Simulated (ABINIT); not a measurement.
# SnS2 (Berndtite-2T): a self-consistent loop beyond G0W0, cycle by cycle, part 3 of 3

Wanted: G0W0 and self-consistent gaps of SnS2 (Berndtite-2T), with the cost of the cycles.

ABINIT 10.8.3; PBE and many-body steps on it, plane waves. Known limits of the many-body steps: not at the basis limit; no spin-orbit coupling; coarse k mesh.

So far. Step 8 (evGW0, cycle 4): Against the cycle before, the gap moves by −0.003 eV. Step 11 (evGW, cycle 1): Against G0W0 in ABINIT (3×3×2 mesh, 193 bands, screening to 163.3 eV, Godby-Needs plasmon pole), the gap moves by +0.267 eV.

The database entry behind the starting cell differs from later determinations by our own check (c about 0.5 % short), so it need not match the best structure at ambient conditions.

## Step 13: Screening, 3×3×2 mesh, 193 bands, screening to 163.3 eV

This step: RPA screening on PBE from quasiparticle energies, plane waves, norm-conserving pseudopotentials.

Contents of run.abi:

```
acell 3*1.0 Angstrom
rprim 
  3.639000000016 -0.000000000004 0.000000000000
  -1.819500000005 3.151466444388 0.000000000000
  0.000000000000 0.000000000000 5.868000000000
ntypat 2
znucl 50 16
natom 3
typat 1 2 2
xred 
  0.000000000000 0.000000000000 0.000000000000
  0.333333333333 0.666666666667 0.250000000000
  0.666666666667 0.333333333333 0.750000000000
pp_dirpath "pseudos"
pseudos "Sn.upf, S.upf"
ecut 38
ngkpt 3 3 2
nshiftk 1
shiftk 0 0 0
kptopt 1
chksymbreak 0
istwfk *1
occopt 1
irdwfk 1
optdriver 3
nband 193
ecuteps 6
inclvkb 2
awtr 1
symchi 1
irdqps 1
gwcalctyp 10
nqptdm 5
qptdm 
  0.3333333333 0.0000000000 0.0000000000
  0.3333333333 0.3333333333 0.0000000000
  0.0000000000 0.0000000000 0.5000000000
  0.3333333333 0.0000000000 0.5000000000
  0.3333333333 0.3333333333 0.5000000000
indata_prefix "in"
outdata_prefix "out"
tmpdata_prefix "tmp"
```

Contents of mrgscr.stdin:

```
2
merged
q0_SCR
out_SCR
1
```

Run with:

```bash
> OMP_NUM_THREADS=1 mpirun -n 4 abinit run.abi > log; mrgscr < mrgscr.stdin
```

Numbers of over 12 decimals in the logs are rounded to 6 here.

What it wrote:

```text
.Version 10.8.3 of ABINIT. v10.8.2 released Aug 2026.

 Symmetries : space group P-3 m 1 (#164); Bravais hP (primitive hexag.)
[... echo of the input left out ...]
== DATASET  1 ==================================================================
-   mpi_nproc: 4, omp_nthreads: 1 (-1 if OMP is not activated)

--- !DatasetInfo
iteration_state: {dtset: 1, }
dimensions: {natom: 3, nkpt: 6, mband: 193, nsppol: 1, nspinor: 1, nspden: 1, mpw: 5155, }
cutoff_energies: {ecut:  38.0, pawecutdg:  -1.0, }
[...]
q-point number  1        q = ( 0.333333, 0.000000, 0.000000) [r.l.u.]
--------------------------------------------------------------------------------
[... chi0 elements left out ...]
  Average fulfillment of the sum rule on Im[epsilon] for q-point    2 :     81.31  [%]

--------------------------------------------------------------------------------
  q-point number  2        q = ( 0.333333, 0.333333, 0.000000) [r.l.u.]
--------------------------------------------------------------------------------
[... chi0 elements left out ...]
  Average fulfillment of the sum rule on Im[epsilon] for q-point    3 :     78.86  [%]

 [... 3 further q-points ...]
```

Wall time 33 s (4 MPI ranks of Intel Xeon 6975P-C (Granite Rapids), shared host); peak memory 1 GiB; 2.2 min of CPU time.

This step gave:

```yaml
plasma_frequency: 26.39 eV
plane_waves_in_the_screening_matrix: 313
```

This screening reads the quasiparticle levels of the cycle before.

## Step 14: evGW, cycle 2

This step: evGW on PBE, plane waves, norm-conserving pseudopotentials.

run.abi, as its differences from that of step 13:

```diff
@@ -24,12 +24,10 @@
 irdwfk 1
-optdriver 3
+optdriver 4
 nband 193
-ecuteps 6
-inclvkb 2
-awtr 1
-symchi 1
-irdqps 1
 gwcalctyp 10
-nqptdm 5
-qptdm 
+ecutsigx 38
+symsigma 1
+nkptgw 6
+kptgw 
+  0.0000000000 0.0000000000 0.0000000000
   0.3333333333 0.0000000000 0.0000000000
@@ -39,2 +37,13 @@
   0.3333333333 0.3333333333 0.5000000000
+bdgw 
+  12 21
+  12 21
+  12 21
+  12 21
+  12 21
+  12 21
+ecuteps 6
+irdscr 1
+ppmodel 1
+irdqps 1
 indata_prefix "in"
```

Run with:

```bash
> OMP_NUM_THREADS=1 mpirun -n 4 abinit run.abi > log
```

What it wrote:

```text
.Version 10.8.3 of ABINIT. v10.8.2 released Aug 2026.

 Symmetries : space group P-3 m 1 (#164); Bravais hP (primitive hexag.)
[... echo of the input left out ...]
== DATASET  1 ==================================================================
-   mpi_nproc: 4, omp_nthreads: 1 (-1 if OMP is not activated)

--- !DatasetInfo
iteration_state: {dtset: 1, }
dimensions: {natom: 3, nkpt: 6, mband: 193, nsppol: 1, nspinor: 1, nspden: 1, mpw: 5155, }
cutoff_energies: {ecut:  38.0, pawecutdg:  -1.0, }
[...]
.  kptgw no:  4; Maximum DeltaE = (  -0.003  -0.001) for band index:  1
.  kptgw no:  5; Maximum DeltaE = (   0.025  -0.008) for band index:  1
.  kptgw no:  6; Maximum DeltaE = (  -0.028   0.003) for band index:  4

== END DATASET(S) ==============================================================
================================================================================

 -outvars: echo values of variables after computation  --------
           etotal      0.0000000000E+00
            nband         193
             nkpt           6
          spgroup         164
 [... the other variables as echoed above ...]

 Calculation completed.
```

Wall time 2.3 min (4 MPI ranks); peak memory 1.1 GiB; 9.2 min of CPU time.

Numbers from this step:

```
quasiparticle gap on the mesh                         : 3.090 eV
gap of the density functional on the mesh             : 1.903 eV
k of the valence top                                  : 0, 0, 0
k of the conduction bottom                            : 0.3333, 0, 0.5
least direct quasiparticle gap on the computed points : 3.192 eV
```

Against the cycle before, the gap moves by +0.006 eV.

## Step 15: The runs together

Times are wall times on 4 MPI ranks of Intel Xeon 6975P-C (Granite Rapids), shared host, good to a factor of about two. A run's time includes the screening step that it read.

```
           run   mesh  bands  screening cutoff (eV)  DFT gap (eV)  gap on the mesh (eV)  direct (eV)  ε∞ used     time
          G0W0  3×3×2    193                  163.3         1.903                 2.817        2.907    11.04     93 s
evGW0, cycle 1  3×3×2    193                  163.3         1.903                 3.074        3.169    11.04  3.3 min
evGW0, cycle 2  3×3×2    193                  163.3         1.903                 2.914        3.011    11.04  3.4 min
evGW0, cycle 3  3×3×2    193                  163.3         1.903                 2.936        3.032    11.04  3.3 min
evGW0, cycle 4  3×3×2    193                  163.3         1.903                 2.933        3.030    11.04  3.4 min
 evGW, cycle 1  3×3×2    193                  163.3         1.903                 3.084        3.185     9.04  3.6 min
 evGW, cycle 2  3×3×2    193                  163.3         1.903                 3.090        3.192     8.83  3.4 min
```

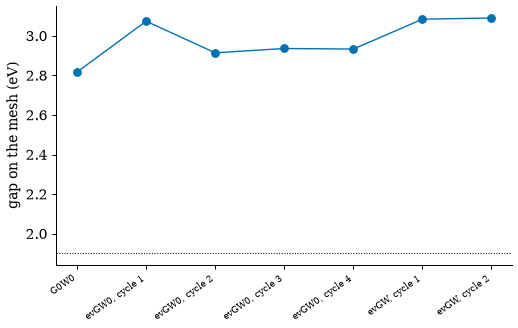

The gap through the cycles; the dotted line is the starting gap.

## Step 16: Outcome

* G0W0: 2.817 eV
* evGW0, cycle 1: 3.074 eV
* evGW0, cycle 2: 2.914 eV
* evGW0, cycle 3: 2.936 eV
* evGW0, cycle 4: 2.933 eV
* evGW, cycle 1: 3.084 eV
* evGW, cycle 2: 3.090 eV
* known limits: not at the basis limit; no spin-orbit coupling; coarse k mesh

Only the bands that the input lists are updated; the others, empty or deep, keep the functional's energies or take a rigid shift. The evGW loop starts from the last levels of evGW0, so its cycles and time come on top of those. evGW0 ends at 2.93 eV, +0.12 eV from G0W0, after 4 cycles that took 8.9 min beside the first screening; the last moved the gap by 0.003 eV. evGW ends at 3.09 eV, +0.27 eV from G0W0, after 2 cycles that took 6.9 min beside the first screening; the last moved the gap by 0.006 eV. The first cycle of evGW0 takes the full correction, without the factor Z, so it overshoots the one-shot value. Bands and cutoff are finite, so the gap is not at the basis limit. The miss can reach some tenths of an eV and take either sign; the mesh is an error of its own. A denser mesh or path gives a starting gap of 1.42 eV: the GW mesh misses a band edge, so its gaps are not the fundamental one. The 3×3×2 mesh is coarse for this cell, which bears on the long-range parts of exchange and screening. In the updated screening the q = 0 part is built from Kohn-Sham bands under a rigid shift, the other q from the quasiparticle levels. The many-body steps are scalar-relativistic: spin-orbit coupling is not in them.

[Paths, hosts, dates, memory and timing lines, banners, echoed tables and standing remarks are left out of the program output.]

[Logs are printed without paths, hosts, clocks, repeated set-up lines and the standing remarks that a program may print on its own settings, such as how far it seeks lower states.]

[Runs of the session that timed out or met a known fault of the program may be left out.]

[Hosts, paths, dates, database ids (printed as entryN), source tags and the programs' standing remarks are cut or masked in the printed files.]

[G0W0 gaps are taken among the corrected bands and points alone; a level outside them can change the order at an edge.]

[Where the unnamed code stands beside ABINIT at settings called matched, ABINIT's density can come from a denser mesh and the files from another edition; pairs whose starting gaps differed by over 0.03 eV were left out, so agreement reads better than it is.]
